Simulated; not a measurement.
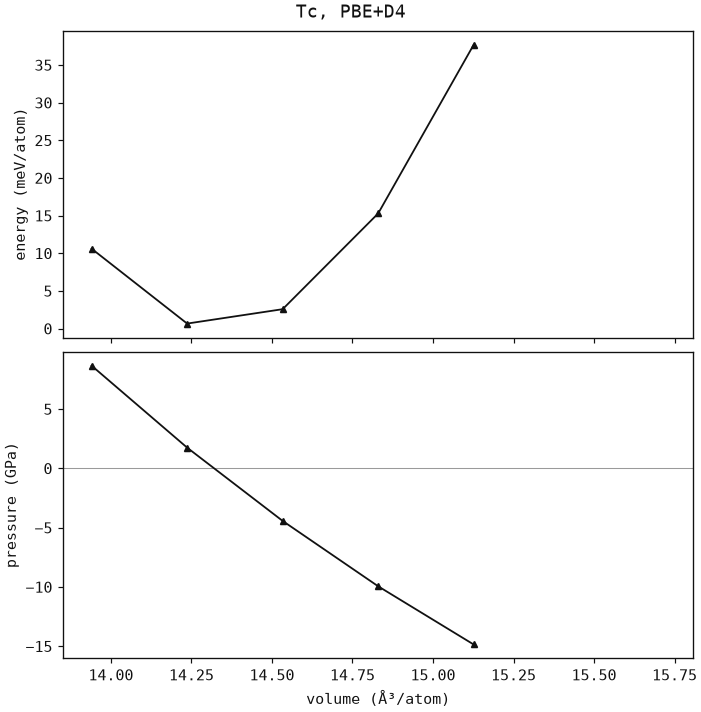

The plot gives the computed energy and pressure against volume for Tc, space group Fm-3m (No. 225).

Structure:
```xyz
1
Lattice="0.0000 1.9500 1.9500 1.9500 0.0000 1.9500 1.9500 1.9500 0.0000" Properties=species:S:1:pos:R:3 pbc="T T T"
Tc    0.0000    0.0000    0.0000
```

Calculation: all-electron LAPW DFT, collinear spins; energies at scaled volumes of the given cell, shape and fractions fixed, counted from the fit's minimum, third-order Birch-Murnaghan fit. Level: PBE with D4, collinear spin.

- k mesh: 12×12×12
- occupations: Fermi–Dirac
- smearing width: 0.15 eV
- potentials: all electron LAPW, point nuclei
- program settings: basis error eV/atom 0.0005

The points at volume 15.42 Å³/atom and 15.72 Å³/atom are left out of the plot. What values does the calculation give there?

| volume (Å³/atom) | energy (meV/atom) | pressure (GPa) |
| --- | --- | --- |
| 15.42 | 69 | −19.22 |
| 15.72 | 107 | −23.11 |

Cost: the PBE+D4 equation of state behind this took 6.7 min of wall time on one thread of Intel Xeon Platinum 8259CL (Skylake/Cascade Lake). The host was shared, and the program was a development build.
